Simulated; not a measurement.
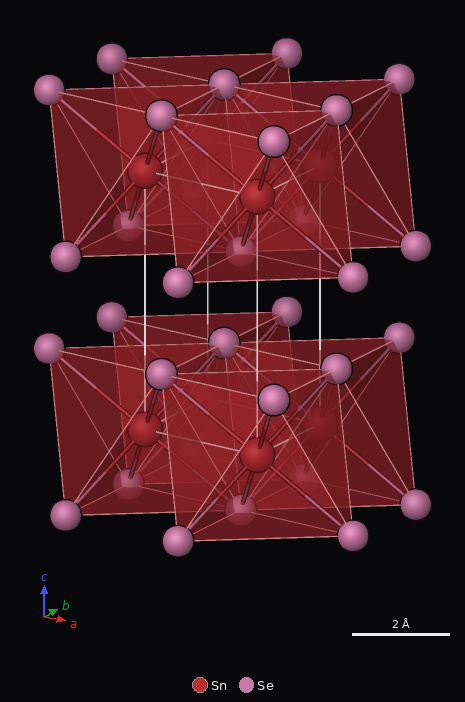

The structure (polyhedral view of the cell of the calculation, seen slightly off an axis; polyhedra are completed across the faces of the cell).

## Run report: SnSe₂, phonon calculation

The run: phonon calculation of SnSe₂ (3 atoms in the cell). Method and program: DFT, r2SCAN, PAW with the program's default frozen-core files, scalar-relativistic; harmonic phonons by finite displacements, no spin polarisation.

The structure derives from an entry of the Crystallography Open Database. It belongs to a series of runs on one base structure; here: zone-centre phonons by PAW under 15 GPa.

## Log
```
Engine: dft, aarch64-unknown-linux-gnu
Pseudopotentials: kind: paw
Pseudopotential: Sn, paw, valence charge 14, recommended cutoff 500 eV (meta_gga), Sn.paw
Pseudopotential: Se, paw, valence charge 16, recommended cutoff 500 eV (meta_gga), Se.paw
Functional definition: r2SCAN
  parameter k0 = 0.174
  parameter k1 = 0.065
  parameter a1 = 4.9479
  exchange = r2scan_x(k0 = k0, k1 = k1, a1 = a1)
  correlation = r2scan_c
Crystal: 3 atoms, lattice volume = 63.691 Å³
Basis set: ecut = 500 eV, 1627 PW (Γ), exchange–correlation on 135×135×200 points (125 copies of the dense FFT grid, shifted against one another)
Bands: 28, of which v1, the nominal top of the filled ones, is band 23 counted from 1 (22 counted from 0)
Symmetry: 12 space group operations
k-points: 24 of 144
Non-local potential: Sn, projectors of the file, l = 0: 2, l = 1: 2, l = 2: 2, l = 3: 2
Non-local potential: Se, projectors of the file, l = 0: 2, l = 1: 2, l = 2: 3, l = 3: 1
PAW form: soft (Blöchl's): semilocal exchange-correlation on the pseudo side does not see the compensation charge
PAW frozen core: Sn, regenerated for the run's functional (the file was generated under x = pbe(κ = 0.804, μ = 0.2195149727645171), c = pbe(β = 0.06672455060314922))
PAW frozen core: Se, regenerated for the run's functional (the file was generated under x = pbe(κ = 0.804, μ = 0.2195149727645171), c = pbe(β = 0.06672455060314922))
PAW one-centre angular grid: Sn, 590 points (default); XC on 249 of its mesh's 2787 points in the sphere
PAW one-centre angular grid: Se, 590 points (default); XC on 160 Gauss nodes
Initial density: superposition of atomic densities (neutral atoms: chi_scale 0, normalization atom), corrected by the library's trained network
Initial wavefunctions: pseudopotential atomic-orbital guess
Functional: x = r2scan, c = r2scan; τ floored in thin density (d = 2e-4 eV/Å³)
SCF iter   1: F=—  HF=-16995.521759 eV  |F-HF|=—  |Δ(HF+E_count)|=         —  Δρ=8.51e-3  dr2=5.71e-2  dr2_τ=1.16e-2  ethr=1.77e-3  ⟨swp⟩=5.0  Hψ=2448  notcnv=0  defer=68
preconditioner: auto → Resta (q_TF=auto, 2.584 Å⁻¹)  ε∞=2.8  [insulator: Δε(μ)=0.151 eV  Ē_g=17.466 eV  n_scr=22 (ndim 8)  ℏωp=23.7 eV  f_vac=0.011  ε∞_Penn≈2.8]
SCF iter   2: F=—  HF=-16995.554997 eV  |F-HF|=—  |Δ(HF+E_count)|=   3.32e-2  Δρ=4.22e-3  dr2=9.79e-3  dr2_τ=2.12e-4  ethr=1.24e-4  ⟨swp⟩=2.1  Hψ=1153  notcnv=0  defer=68
SCF iter   3: F=—  HF=-16995.555035 eV  |F-HF|=—  |Δ(HF+E_count)|=   3.79e-5  Δρ=1.38e-3  dr2=9.66e-4  dr2_τ=1.95e-5  ethr=2.13e-5  ⟨swp⟩=2.0  Hψ=791  notcnv=0  defer=69
SCF iter   4: F=—  HF=-16995.555131 eV  |F-HF|=—  |Δ(HF+E_count)|=   9.66e-5  Δρ=2.92e-4  dr2=3.34e-5  dr2_τ=1.36e-6  ethr=2.10e-6  ⟨swp⟩=2.0  Hψ=891  notcnv=0  defer=69
SCF iter   5: F=—  HF=-16995.555153 eV  |F-HF|=—  |Δ(HF+E_count)|=   2.17e-5  Δρ=8.49e-5  dr2=3.43e-6  dr2_τ=9.13e-8  ethr=7.25e-8  ⟨swp⟩=2.7  Hψ=1303  notcnv=0  defer=24
SCF iter   6: F=—  HF=-16995.555152 eV  |F-HF|=—  |Δ(HF+E_count)|=   8.31e-7  Δρ=9.90e-6  dr2=4.23e-8  dr2_τ=1.12e-9  ethr=7.46e-9  ⟨swp⟩=2.0  Hψ=840  notcnv=0  defer=24
SCF iter   7: F=—  HF=-16995.555152 eV  |F-HF|=—  |Δ(HF+E_count)|=   2.95e-8  Δρ=2.55e-6  dr2=2.74e-9  dr2_τ=1.57e-10  ethr=9.20e-11  ⟨swp⟩=2.0  Hψ=960  notcnv=0  defer=24
SCF iter   8: F=—  HF=-16995.555152 eV  |F-HF|=—  |Δ(HF+E_count)|=  3.24e-10  Δρ=6.37e-7  dr2=2.34e-10  dr2_τ=4.71e-12  ethr=5.97e-12  ⟨swp⟩=2.0  Hψ=960  notcnv=0  defer=24
SCF iter   9: F=-16995.555152 eV  HF=-16995.555152 eV  |F-HF|=7.28e-12  |Δ(HF+E_count)|=  1.35e-10  Δρ=1.54e-7  dr2=1.31e-11  dr2_τ=5.21e-13  ethr=1.00e-12  ⟨swp⟩=10.3  Hψ=3279  notcnv=0
SCF 1 converged in 9 iterations: F = -16995.555152 eV  dr2 = 1.31e-11
  greatest PAW one-centre occupation: 1.000 electrons in one spin orbital (limit 2), on the Se atom at site 2 (counted from 0), in its partial waves of l = 2
Initial density: handed on by an earlier stage of this run
Initial wavefunctions: those handed on with the density
iter 1 solved again at ethr=1.00e-12 eV; its pass at ethr=3.10e-3 eV (dr2=1.45e-11 eV) is discarded
SCF iter   1: F=—  HF=-16995.555152 eV  |F-HF|=—  |Δ(HF+E_count)|=         —  Δρ=1.54e-7  dr2=1.31e-11  dr2_τ=5.23e-13  ethr=1.00e-12  ⟨swp⟩=2.0  Hψ=2408  notcnv=0
preconditioner: auto → Resta (q_TF=auto, 2.584 Å⁻¹)  ε∞=2.8  [insulator: Δε(μ)=0.116 eV  Ē_g=17.503 eV  n_scr=22 (ndim 8)  ℏωp=23.7 eV  f_vac=0.015  ε∞_Penn≈2.8]
SCF iter   2: F=-16995.555152 eV  HF=-16995.555152 eV  |F-HF|=1.46e-11  |Δ(HF+E_count)|=    0.00e0  Δρ=8.89e-8  dr2=3.25e-12  dr2_τ=1.13e-13  ethr=1.00e-12  ⟨swp⟩=4.0  Hψ=2006  notcnv=0
SCF 2 converged in 2 iterations: F = -16995.555152 eV  dr2 = 3.25e-12
Symmetry: 2 space group operations
k-points: 47 of 144 (time reversal used)
iter 1 solved again at ethr=4.74e-8 eV; its pass at ethr=3.10e-3 eV (dr2=2.18e-5 eV) is discarded
SCF iter   1: F=—  HF=-16995.555117 eV  |F-HF|=—  |Δ(HF+E_count)|=         —  Δρ=6.71e-5  dr2=5.86e-6  dr2_τ=1.04e-7  ethr=4.74e-8  ⟨swp⟩=2.8  Hψ=5335  notcnv=0  defer=135
preconditioner: auto → Resta (q_TF=auto, 2.584 Å⁻¹)  ε∞=2.8  [insulator: Δε(μ)=0.116 eV  Ē_g=17.504 eV  n_scr=22 (ndim 8)  ℏωp=23.7 eV  f_vac=0.015  ε∞_Penn≈2.8]
SCF iter   2: F=—  HF=-16995.555115 eV  |F-HF|=—  |Δ(HF+E_count)|=   2.02e-6  Δρ=3.68e-5  dr2=1.20e-6  dr2_τ=2.37e-8  ethr=1.27e-8  ⟨swp⟩=2.0  Hψ=1466  notcnv=0  defer=60
SCF iter   3: F=—  HF=-16995.555117 eV  |F-HF|=—  |Δ(HF+E_count)|=   1.95e-6  Δρ=1.14e-5  dr2=7.62e-8  dr2_τ=3.67e-9  ethr=2.61e-9  ⟨swp⟩=2.2  Hψ=1979  notcnv=0  defer=47
SCF iter   4: F=—  HF=-16995.555117 eV  |F-HF|=—  |Δ(HF+E_count)|=   3.57e-8  Δρ=3.71e-6  dr2=8.87e-9  dr2_τ=3.44e-10  ethr=1.66e-10  ⟨swp⟩=2.0  Hψ=2350  notcnv=0  defer=47
SCF iter   5: F=—  HF=-16995.555117 eV  |F-HF|=—  |Δ(HF+E_count)|=   1.13e-9  Δρ=9.84e-7  dr2=3.86e-10  dr2_τ=1.04e-11  ethr=1.93e-11  ⟨swp⟩=2.0  Hψ=2350  notcnv=0  defer=47
SCF iter   6: F=—  HF=-16995.555117 eV  |F-HF|=—  |Δ(HF+E_count)|=  3.20e-10  Δρ=1.99e-7  dr2=2.07e-11  dr2_τ=8.16e-13  ethr=1.00e-12  ⟨swp⟩=2.4  Hψ=1992  notcnv=0  defer=47
SCF iter   7: F=-16995.555117 eV  HF=-16995.555117 eV  |F-HF|=0.00e0  |Δ(HF+E_count)|=  1.46e-11  Δρ=4.90e-8  dr2=1.11e-12  dr2_τ=1.80e-13  ethr=1.00e-12  ⟨swp⟩=5.8  Hψ=5234  notcnv=0
SCF 3 converged in 7 iterations: F = -16995.555117 eV  dr2 = 1.11e-12
  greatest PAW one-centre occupation: 1.000 electrons in one spin orbital (limit 2), on the Se atom at site 1 (counted from 0), in its partial waves of l = 2
iter 1 solved again at ethr=7.03e-9 eV; its pass at ethr=3.10e-3 eV (dr2=3.23e-6 eV) is discarded
SCF iter   1: F=—  HF=-16995.555128 eV  |F-HF|=—  |Δ(HF+E_count)|=         —  Δρ=5.53e-5  dr2=3.30e-6  dr2_τ=8.39e-8  ethr=7.03e-9  ⟨swp⟩=2.6  Hψ=5644  notcnv=0  defer=47
preconditioner: auto → Resta (q_TF=auto, 2.584 Å⁻¹)  ε∞=2.8  [insulator: Δε(μ)=0.109 eV  Ē_g=17.502 eV  n_scr=22 (ndim 8)  ℏωp=23.7 eV  f_vac=0.015  ε∞_Penn≈2.8]
SCF iter   2: F=—  HF=-16995.555128 eV  |F-HF|=—  |Δ(HF+E_count)|=   1.48e-7  Δρ=2.86e-5  dr2=5.58e-7  dr2_τ=1.24e-8  ethr=7.03e-9  ⟨swp⟩=2.0  Hψ=1501  notcnv=0  defer=47
SCF iter   3: F=—  HF=-16995.555128 eV  |F-HF|=—  |Δ(HF+E_count)|=   8.66e-8  Δρ=9.17e-6  dr2=5.21e-8  dr2_τ=1.40e-9  ethr=1.21e-9  ⟨swp⟩=2.4  Hψ=1908  notcnv=0  defer=47
SCF iter   4: F=—  HF=-16995.555128 eV  |F-HF|=—  |Δ(HF+E_count)|=   2.00e-8  Δρ=2.57e-6  dr2=3.97e-9  dr2_τ=8.32e-11  ethr=1.13e-10  ⟨swp⟩=2.0  Hψ=2350  notcnv=0  defer=47
SCF iter   5: F=—  HF=-16995.555128 eV  |F-HF|=—  |Δ(HF+E_count)|=   1.28e-9  Δρ=7.59e-7  dr2=2.96e-10  dr2_τ=9.22e-12  ethr=8.64e-12  ⟨swp⟩=2.0  Hψ=2350  notcnv=0  defer=47
SCF iter   6: F=—  HF=-16995.555128 eV  |F-HF|=—  |Δ(HF+E_count)|=  1.71e-10  Δρ=1.87e-7  dr2=2.23e-11  dr2_τ=1.50e-12  ethr=1.00e-12  ⟨swp⟩=3.0  Hψ=2350  notcnv=0  defer=47
SCF iter   7: F=-16995.555128 eV  HF=-16995.555128 eV  |F-HF|=3.64e-12  |Δ(HF+E_count)|=  7.28e-12  Δρ=5.47e-8  dr2=1.58e-12  dr2_τ=1.15e-13  ethr=1.00e-12  ⟨swp⟩=5.9  Hψ=5409  notcnv=0
SCF 4 converged in 7 iterations: F = -16995.555128 eV  dr2 = 1.58e-12
iter 1 solved again at ethr=1.23e-12 eV; its pass at ethr=3.10e-3 eV (dr2=5.66e-10 eV) is discarded
SCF iter   1: F=—  HF=-16995.555126 eV  |F-HF|=—  |Δ(HF+E_count)|=         —  Δρ=1.36e-6  dr2=5.49e-10  dr2_τ=8.66e-10  ethr=1.23e-12  ⟨swp⟩=3.0  Hψ=5788  notcnv=0  defer=47
preconditioner: auto → Resta (q_TF=auto, 2.584 Å⁻¹)  ε∞=2.8  [insulator: Δε(μ)=0.121 eV  Ē_g=17.505 eV  n_scr=22 (ndim 8)  ℏωp=23.7 eV  f_vac=0.015  ε∞_Penn≈2.8]
SCF iter   2: F=—  HF=-16995.555126 eV  |F-HF|=—  |Δ(HF+E_count)|=  4.66e-10  Δρ=7.17e-7  dr2=1.34e-10  dr2_τ=3.70e-12  ethr=1.19e-12  ⟨swp⟩=2.0  Hψ=1626  notcnv=0  defer=47
SCF iter   3: F=-16995.555126 eV  HF=-16995.555126 eV  |F-HF|=0.00e0  |Δ(HF+E_count)|=  5.82e-11  Δρ=1.24e-7  dr2=6.21e-12  dr2_τ=2.50e-13  ethr=1.00e-12  ⟨swp⟩=5.0  Hψ=5955  notcnv=0
SCF 5 converged in 3 iterations: F = -16995.555126 eV  dr2 = 6.21e-12
SCF converged after 2 iterations
Free energy (F): -16995.555152 eV
Harris-Foulkes:  -16995.555152 eV  (|F-HF|=1.46e-11)
Internal energy: -16995.555152 eV  (E = F + TS)
E sigma→0 (E₀):  -16995.555152 eV
Fermi energy:    11.554621 eV
--- Per-component energies (eV) ---
  E_band       = -762.142149
  E_kinetic    = 432.267193
  E_local      = -5180.991781  (includes V_loc(G=0)·N_el)
  E_nonlocal   = -1222.174090
  E_hartree    = 2734.184169
  E_xc         = -573.297678
  E_vxc        = -318.673180  (∫ρ·V_xc dr)
  E_paw        = -8014.372979  (= ΣΔE_a)
  E_vpaw       = 42.453135  (= ΣTr[D̂ρ^β])
  E_aug_tail   = -0.000419  (compensation charges beyond the density's cutoff)
  E_vtau       = 16.608661  (kinetic-family band-sum trace: ∫τ·v_τ [+ j·A + Jᵃ·Aᵃ] dr)
  E_ewald      = -5168.375346
  E_core_change = -2.794221  (= ΣΔE_core)
  E_smearing   = -0.000000  (= −TS)
  E_closure    = 0.000000  (closes the sum)
  Σ components = -16995.555152   (vs F -16995.555152, Δ=0.00e0)
--- Forces (eV/Å), atoms counted from 1 ---
  atom   1  Sn     0.00000000    -0.00000000     0.00000000
  atom   2  Se     0.00000000     0.00000000     0.00066436
  atom   3  Se     0.00000000    -0.00000000    -0.00066436
  max |Σ_I F_I| component: 2.17e-19 eV/Å
--- Band table (eV; the first three rows and the last of 24) ---
  k-point 0: bands = ["-36.7635", "-36.7635", "-36.7613", "-36.7613", "-36.7538", "-36.7538", "-36.7518", "-36.7518", "-36.7478", "-36.7472", "-11.1085", "-11.1085", "-11.0484", "-11.0283", "-11.0283", "-4.5023", "-1.8332", "3.5700", "10.2698", "10.2698", "10.3725", "10.3725", "11.5349", "13.0388", "14.7698", "16.4995", "16.4995", "20.0580"]
  k-point 1: bands = ["-36.7635", "-36.7635", "-36.7614", "-36.7614", "-36.7536", "-36.7536", "-36.7520", "-36.7520", "-36.7479", "-36.7470", "-11.1084", "-11.1084", "-11.0479", "-11.0283", "-11.0283", "-4.2591", "-2.4146", "4.5799", "9.7540", "10.0333", "10.0333", "10.7200", "10.7200", "14.0959", "14.9421", "16.0366", "16.0366", "19.2240"]
  k-point 2: bands = ["-36.7634", "-36.7634", "-36.7614", "-36.7614", "-36.7533", "-36.7533", "-36.7524", "-36.7524", "-36.7480", "-36.7469", "-11.1084", "-11.1084", "-11.0474", "-11.0284", "-11.0284", "-3.7734", "-3.1766", "6.2116", "7.8042", "9.9389", "9.9389", "10.9362", "10.9362", "14.7516", "15.0481", "15.6324", "15.6324", "18.4604"]
  k-point 23: bands = ["-36.7629", "-36.7616", "-36.7616", "-36.7606", "-36.7545", "-36.7533", "-36.7533", "-36.7515", "-36.7465", "-36.7465", "-11.1424", "-11.1424", "-11.0277", "-11.0277", "-10.9986", "-1.6424", "-1.6424", "3.2396", "5.6132", "5.6132", "6.1280", "11.1140", "11.1140", "14.5896", "15.8312", "15.8312", "17.2992", "20.1533"]
--- Phonons: 3 displaced members + reference (amplitude 0.0025 Å, Σ member SCF iterations 17) ---
  symmetry images taken by strict's conditions (phonons.symmetry_images: auto; settled by no image being taken that strict refuses)
  ASR residual: 6.228e-4 → 0.000e0 eV/Å²; symmetrization residual: 8.784e-5 eV/Å²
  largest component of a force at the reference: 6.6e-4 eV/Å
  ASR residual per site (eV/Å²): 6.23e-4 5.15e-4 5.15e-4
  Γ frequencies (cm⁻¹): 0.00 0.00 0.00 167.37 167.37 177.19 177.19 225.15 272.51
  density of states and harmonic sums: on the 19×19×12 q-mesh, interpolated from the force constants of a 1×1×1 supercell (no non-analytic term)
  largest difference from the sums on the solved wave vectors: F 5.33e-1 eV, S 7.92e-4 and C_V 2.58e-4 eV/K
  zero-point energy: 0.087832 eV/cell   skipped modes (ω ≤ 0): 3   left out of the sums: 7.69e-5 of the cell's modes: C_V's classical limit lies that fraction below 3 k_B per atom; for a crystal, a wire or a layer, F and S can be off by more, and a phonons.interpolated_qmesh denser along its periods is the remedy for the sampling
```

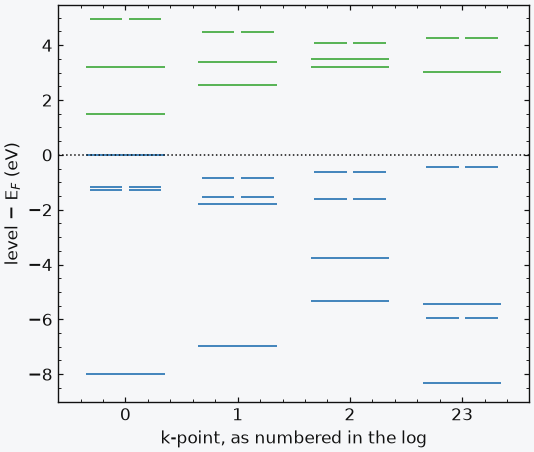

Kohn–Sham levels near the Fermi level (dotted) at the few k-points that the log prints; levels within 0.02 eV of each other stand side by side. Among these points the highest filled and lowest empty levels are 1.50 eV apart; the gap on the full mesh, 0.12 eV, has an edge at a point that isn't printed.

The run was set up as follows.

## Input
```yaml
crystal:
  lattice:
    - [3.6734052782, 0.0, 0.0]
    - [-1.8367026391, 3.18126228931, 0.0]
    - [0.0, 0.0, 5.45020792014]
  atoms:
    - { symbol: Sn, position: [0.0, 0.0, 0.0] }
    - { symbol: Se, position: [0.333333333333, 0.666666666667, 0.286157129818] }
    - { symbol: Se, position: [0.666666666667, 0.333333333333, 0.713842870182] }
kpoints:
  mp_grid: { grid: [6, 6, 4] }
scf:
  occupations: { method: fixed }
hamiltonian:
  xc: r2scan
  pseudopotentials: { kind: paw }
phonons:
  supercell: [1, 1, 1]
```

Launched with:
```bash
dft run input.yaml --threads 1 --pin off --max-ram 3072MiB --backend cpu --events-out ev --progress --plain --runs-dir out
```

## Summary

```tsv
quantity	value
outcome	converged
space group (tolerance 0.01 Å)	P-3m1 (164)
electrons treated	46
free energy	−16995.5552 eV
Fermi energy	11.555 eV
gap on the k-point mesh	0.12 eV
largest force (length of the vector)	0.001 eV/Å
hardware	1 thread of Arm Neoverse V1, 112 GiB of memory available, shared host
wall time	59 s
peak memory	0.62 GiB
```
